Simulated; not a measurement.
## Field-gradient calculation of BaTiO₃

The run: field-gradient calculation of BaTiO₃ (P1, 5 atoms in the cell). Method and program: DFT, LDA, PAW with the program's default frozen-core files, scalar-relativistic, no spin polarisation.

The structure derives from an entry of the Crystallography Open Database. It belongs to a series of runs on one base structure; here: equal xy, yz and zx shear strains of +2 %, PAW files. Figures and captions count atoms from 1; the log counts them from 0 in places.

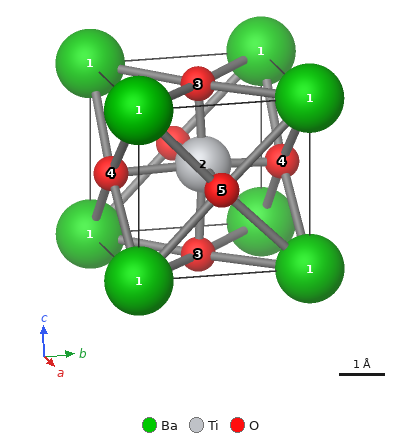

Figure 1. The input geometry (ball-and-stick view of the cell of the calculation, seen slightly off an axis; atoms are numbered from 1 in the order of the input). An atom can appear more than once, as a periodic image.

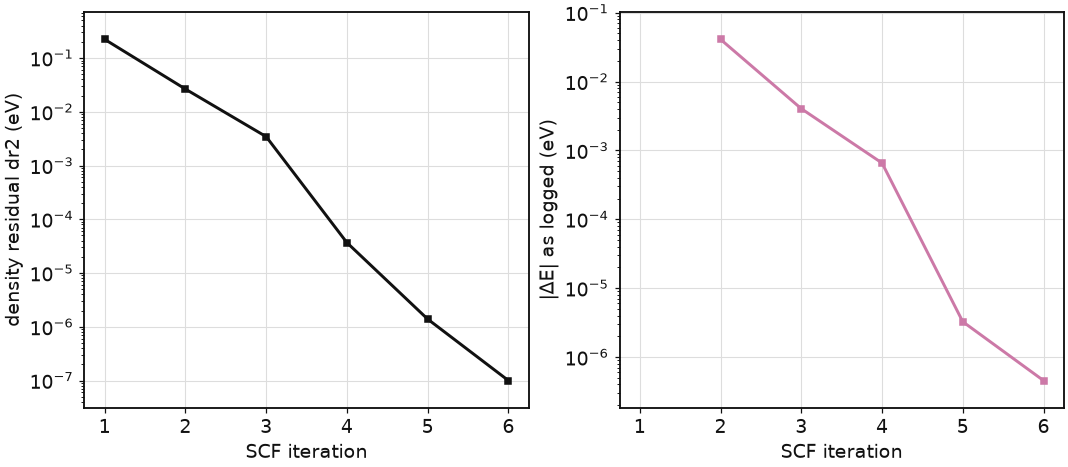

Figure 2. Convergence of the self-consistent field: density residual dr2 and size of the energy change against the SCF iteration. The residual falls at every step.

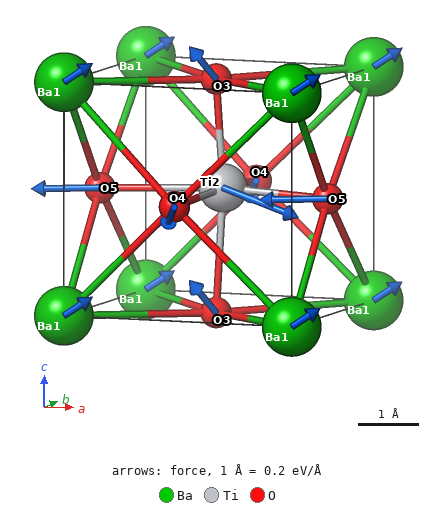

Figure 3. Forces on the atoms as blue arrows (ball-and-stick view of the cell of the calculation, seen slightly off an axis; atoms are numbered from 1 in the order of the input). The largest act on Ti2 (0.31 eV/Å); O5 (0.24 eV/Å); O4 (0.18 eV/Å); O3 (0.17 eV/Å), among others. The geometry is not a stationary point of this energy.

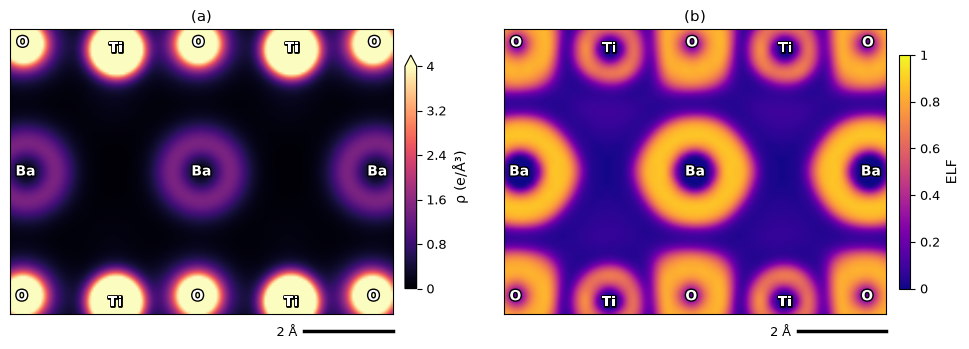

Figure 4. (a) valence electron density; (b) ELF on the (011) plane of the conventional cell. Atoms in the plane: Ba, Ti and O. Ti–O (1.86 Å): ρ at the midpoint is about 0.92 e/Å³; the ELF is about 0.25 at the midpoint. Ti–O (2.12 Å): the density is about 0.48 e/Å³ at the midpoint; the ELF is about 0.15 at the midpoint. Ba–O (2.82 Å): ρ is about 0.2 e/Å³ halfway; the ELF is about 0.15 at the midpoint (a largely ionic contact). Away from the nuclei the density in this plane falls to 0.04 e/Å³ at its lowest. The strong features right at Ba and Ti lie inside the PAW spheres (semicore, d or f shells) and say nothing about bonding. The fields are those of the smooth PAW valence density.

These pictures come from the run below.

Input
```yaml
crystal:
  lattice:
    - [2.8671710233, 1.6840089696, 2.3623338393]
    - [-2.7881652917, 1.6274556064, 2.3057804761]
    - [-0.0094737834, -3.2419326277, 2.2850805086]
  atoms:
    - { symbol: Ba, position: [0.0, 0.0, 0.0] }
    - { symbol: Ti, position: [0.514, 0.514, 0.514] }
    - { symbol: O, position: [0.4916, 0.4916, 0.9815] }
    - { symbol: O, position: [0.4916, 0.9815, 0.4916] }
    - { symbol: O, position: [0.9815, 0.4916, 0.4916] }
kpoints:
  mp_grid: { grid: [9, 9, 9] }
scf:
  occupations: { method: fermi_dirac, width: 0.05 }
hamiltonian:
  xc: lda
  pseudopotentials: { kind: paw }
output:
  forces: true
  stress: true
  eigenvalues: true
  efg: { contact_densities: true }
  write_density: true
  write_potential: true
  elf: true
  volumetric_format: npy
```

Launched with:
```bash
dft run input.yaml --threads 2 --pin off --max-ram 8192MiB --backend cpu --events-out ev --progress --plain --runs-dir out
```

The program's output
```
Ba: output.efg is read without spin–orbit coupling, which moves field gradients at and beside such atoms by some per cent and up to a factor of two; PAW files take it under magnetization.noncollinear and magnetization.spin_orbit
Engine: dft, aarch64-unknown-linux-gnu
Pseudopotentials: kind: paw
Pseudopotential: Ba, paw, valence charge 10, recommended cutoff 420 eV (normal), Ba.paw
Pseudopotential: Ti, paw, valence charge 12, recommended cutoff 420 eV (normal), Ti.paw
Pseudopotential: O, paw, valence charge 6, recommended cutoff 420 eV (normal), O.paw
Functional definition: SPW92
  exchange = slater_x
  correlation = pw_c
Crystal: 5 atoms, lattice volume = 64.177 Å³
Basis set: ecut = 420 eV, 1261 PW (Γ)
Bands: 25, of which v1, the nominal top of the filled ones, is band 20 counted from 1 (19 counted from 0)
Symmetry: 1 space group operations
Space group: P1 (ITA 1), of the structure as read, at distance tolerance 4.0e-5 Å
k-points: 365 of 729 (time reversal used)
Non-local potential: Ba, projectors of the file, l = 0: 3, l = 1: 2, l = 2: 2, l = 3: 2
Non-local potential: Ti, projectors of the file, l = 0: 3, l = 1: 2, l = 2: 3, l = 3: 1
Non-local potential: O, projectors of the file, l = 0: 2, l = 1: 2, l = 2: 1
PAW form: soft (Blöchl's): semilocal exchange-correlation on the pseudo side does not see the compensation charge
PAW frozen core: Ba, regenerated for the run's functional, and the local potential with it (the file was generated under x = pbe(κ = 0.804, μ = 0.2195149727645171), c = pbe(β = 0.06672455060314922))
PAW frozen core: Ti, regenerated for the run's functional, and the local potential with it (the file was generated under x = pbe(κ = 0.804, μ = 0.2195149727645171), c = pbe(β = 0.06672455060314922))
PAW frozen core: O, regenerated for the run's functional, and the local potential with it (the file was generated under x = pbe(κ = 0.804, μ = 0.2195149727645171), c = pbe(β = 0.06672455060314922))
PAW one-centre angular grid: Ba, 194 points (default); XC on 64 Gauss nodes
PAW one-centre angular grid: Ti, 590 points (default); XC on 64 Gauss nodes
PAW one-centre angular grid: O, 110 points (default); XC on 64 Gauss nodes
Initial density: superposition of atomic densities (neutral atoms: chi_scale 0, normalization atom), corrected by the library's trained network
Initial wavefunctions: pseudopotential atomic-orbital guess
Functional: x = slater, c = lda
SCF iter   1: F=—  HF=-9904.472786 eV  |F-HF|=—  |Δ(HF+E_count)|=         —  Δρ=1.89e-2  dr2=2.23e-1  ethr=1.77e-3  ⟨swp⟩=6.1  Hψ=45717  notcnv=0
preconditioner: auto → Resta (q_TF=auto, 2.522 Å⁻¹)  ε∞=5.8  [insulator: Δε(μ)=2.090 eV  Ē_g=11.972 eV  σ=0.050 eV  W_gap=1.00  n_scr=18 (ndim 8)  ℏωp=26.2 eV  f_vac=0.000  D(μ)=0.00/eV (n_scr^D=0)  ε∞_Penn≈5.8]
SCF iter   2: F=—  HF=-9904.431747 eV  |F-HF|=—  |Δ(HF+E_count)|=   4.10e-2  Δρ=5.81e-3  dr2=2.65e-2  ethr=5.57e-4  ⟨swp⟩=2.8  Hψ=18220  notcnv=0  defer=285
SCF iter   3: F=—  HF=-9904.427709 eV  |F-HF|=—  |Δ(HF+E_count)|=   4.04e-3  Δρ=2.07e-3  dr2=3.45e-3  ethr=6.62e-5  ⟨swp⟩=1.8  Hψ=9517  notcnv=0  defer=285
SCF iter   4: F=—  HF=-9904.427053 eV  |F-HF|=—  |Δ(HF+E_count)|=   6.56e-4  Δρ=1.90e-4  dr2=3.68e-5  ethr=8.63e-6  ⟨swp⟩=1.9  Hψ=11709  notcnv=0  defer=285
SCF iter   5: F=—  HF=-9904.427049 eV  |F-HF|=—  |Δ(HF+E_count)|=   3.26e-6  Δρ=4.55e-5  dr2=1.39e-6  ethr=9.21e-8  ⟨swp⟩=2.0  Hψ=13709  notcnv=0  defer=285
SCF iter   6: F=-9904.427049 eV  HF=-9904.427049 eV  |F-HF|=6.98e-8  |Δ(HF+E_count)|=   4.56e-7  Δρ=1.49e-5  dr2=9.99e-8  ethr=2.50e-10  ⟨swp⟩=14.1  Hψ=88426  notcnv=0
SCF 1 converged in 6 iterations: F = -9904.427049 eV  dr2 = 9.99e-8
  Residual-converged pass: ⟨swp⟩=1.0  Hψ=10603  notcnv=0  max |occ|·‖R‖ = 7.1e-9 eV (tolerance 1.0e-8 eV)  dr2=9.99e-8  dr2_onsite=7.03e-9  max |Δocc| = 5.4e-16
  greatest PAW one-centre occupation: 0.999 electrons in one spin orbital (limit 2), on the Ti atom at site 1 (counted from 0), in its partial waves of l = 0
SCF converged after 6 iterations
Free energy (F): -9904.427049 eV
Harris-Foulkes:  -9904.427049 eV  (|F-HF|=6.98e-8)
Internal energy: -9904.427049 eV  (E = F + TS)
E sigma→0 (E₀):  -9904.427049 eV
Fermi energy:    11.044886 eV
--- Per-component energies (eV) ---
  E_band       = -149.639262
  E_kinetic    = 966.522346
  E_local      = -2124.232501  (includes V_loc(G=0)·N_el)
  E_nonlocal   = 216.437547
  E_hartree    = 825.139166
  E_xc         = -485.104504
  E_vxc        = -542.446337  (∫ρ·V_xc dr)
  E_paw        = -6495.133168  (= ΣΔE_a)
  E_vpaw       = -316.208058  (= ΣTr[D̂ρ^β])
  E_aug_tail   = 0.007454  (compensation charges beyond the density's cutoff)
  E_ewald      = -2808.962619
  E_core_change = 0.899230  (= ΣΔE_core)
  E_smearing   = -0.000000  (= −TS)
  E_closure    = -0.000000  (closes the sum)
  Σ components = -9904.427049   (vs F -9904.427049, Δ=0.00e0)
--- Forces (eV/Å), atoms counted from 1 ---
  atom   1  Ba     0.01658325     0.00756227     0.11820923
  atom   2  Ti     0.24451077     0.16546743     0.08999202
  atom   3  O      0.02563597    -0.16349819    -0.02371213
  atom   4  O     -0.14603275     0.09418014    -0.02100492
  atom   5  O     -0.14066400    -0.10369476    -0.16350145
  max |Σ_I F_I| component: 3.32e-5 eV/Å
--- Stress (GPa, compression-positive) ---
       -5.616429      -1.976744      -1.720749
       -1.976744      -6.003464      -1.910394
       -1.720747      -1.910393      -5.951280
  P = ⅓ Tr σ = -5.8571 GPa (-58.571 kbar)
--- PAW observables at the nuclei: V_zz in 10²¹ V/m², potentials from the cell's mean, atoms counted from 1 ---
  atom   1  Ba V_zz =    +1.017048   η = 0.5569   by run symmetry: allowed
            electrostatic potential = -9628.171145 V   contact ρ = 2057490.060670 e/Å³
  atom   2  Ti V_zz =    +2.543572   η = 0.4102   by run symmetry: allowed
            electrostatic potential = -2530.220679 V   contact ρ = 56426.014130 e/Å³
  atom   3  O  V_zz =    +1.481824   η = 0.5981   by run symmetry: allowed
            electrostatic potential = -627.524138 V   contact ρ = 2125.300097 e/Å³
  atom   4  O  V_zz =    +1.497664   η = 0.5613   by run symmetry: allowed
            electrostatic potential = -627.523491 V   contact ρ = 2125.304355 e/Å³
  atom   5  O  V_zz =    +2.614563   η = 0.0473   by run symmetry: allowed
            electrostatic potential = -627.589223 V   contact ρ = 2125.247125 e/Å³
--- Band table (eV; the first three rows and the last of 365) ---
  k-point 0: bands = ["-45.7331", "-22.3355", "-22.3279", "-22.3009", "-14.7078", "-6.6471", "-5.9852", "-5.8598", "0.0691", "0.1685", "0.1734", "7.6183", "7.6875", "7.6990", "8.4868", "8.5719", "8.7696", "9.3763", "9.4937", "9.5466", "12.1616", "12.1872", "12.3418", "14.2970", "14.5193"]
  k-point 1: bands = ["-45.7330", "-22.3392", "-22.3310", "-22.3006", "-14.6930", "-6.6428", "-5.9761", "-5.8655", "0.0901", "0.1921", "0.2202", "7.4483", "7.5973", "7.6665", "8.3541", "8.3988", "8.6936", "9.1500", "9.4674", "9.4939", "12.1922", "12.3710", "12.4587", "14.3298", "14.8033"]
  k-point 2: bands = ["-45.7327", "-22.3558", "-22.3316", "-22.2998", "-14.6549", "-6.6740", "-5.9165", "-5.8668", "0.1442", "0.2477", "0.3430", "6.8924", "7.4654", "7.5760", "8.0861", "8.0996", "8.4750", "8.7620", "9.2641", "9.3426", "12.2333", "12.8276", "12.8893", "14.3391", "15.3877"]
  k-point 364: bands = ["-45.7322", "-22.3466", "-22.3373", "-22.3310", "-14.5832", "-6.8107", "-5.9309", "-5.6433", "0.1875", "0.3766", "0.5049", "6.1331", "6.9733", "7.1896", "7.3519", "7.6536", "8.4883", "8.6901", "8.8415", "8.9485", "12.6898", "13.4791", "13.5554", "14.9700", "16.2430"]
```

File rho_z.tsv
```
# z_ang	rho[e/angstrom^3]
# format = dft-planar-average/11
# lattice	2.867171023	1.684008970	2.362333839
# lattice	-2.788165292	1.627455606	2.305780476
# lattice	-0.009473783	-3.241932628	2.285080509
# sites	5
# site	56	0.000000000	0.000000000	0.000000000
# site	22	0.035739421	0.035739421	3.573942140
# site	8	0.029540699	-1.554040889	4.537651517
# site	8	-1.331740271	0.831472407	4.547792431
# site	8	1.438808990	0.859177900	4.575497923
0.000000	7.274382e-1
0.146901	6.673693e-1
0.293803	5.699079e-1
0.440704	4.655532e-1
0.587605	3.735106e-1
0.734506	2.962585e-1
0.881408	2.406492e-1
1.028309	2.211344e-1
1.175210	2.546147e-1
1.322112	3.694523e-1
1.469013	6.039364e-1
1.615914	9.444339e-1
1.762815	1.282043e0
1.909717	1.487217e0
2.056618	1.492809e0
2.203519	1.299182e0
2.350420	9.729684e-1
2.497322	6.371815e-1
2.644223	3.937912e-1
2.791124	2.680049e-1
2.938026	2.372226e-1
3.084927	2.694844e-1
3.231828	3.434255e-1
3.378729	4.468815e-1
3.525631	5.650624e-1
3.672532	6.696714e-1
3.819433	7.291863e-1
```

Results in brief

```tsv
quantity	value
outcome	converged
space group (tolerance 0.01 Å)	P1 (1)
electrons treated	40
free energy	−9904.4270 eV
Fermi energy	11.045 eV
gap on the k-point mesh	2.32 eV
pressure	−5.86 GPa
field gradient V_zz (10²¹ V/m²)	Ba 1.02, Ti 2.54, O 1.48, O 1.50, O 2.61
largest force (length of the vector)	0.309 eV/Å
hardware	2 threads of Arm Neoverse V1, 24 GiB of memory available, shared host
wall time	56 s (CPU time 1.9 min)
peak memory	0.85 GiB
```

The program warns: the field gradients leave out spin–orbit coupling. The cell is under a tension of 5.9 GPa at this level, so it is not at its equilibrium volume.
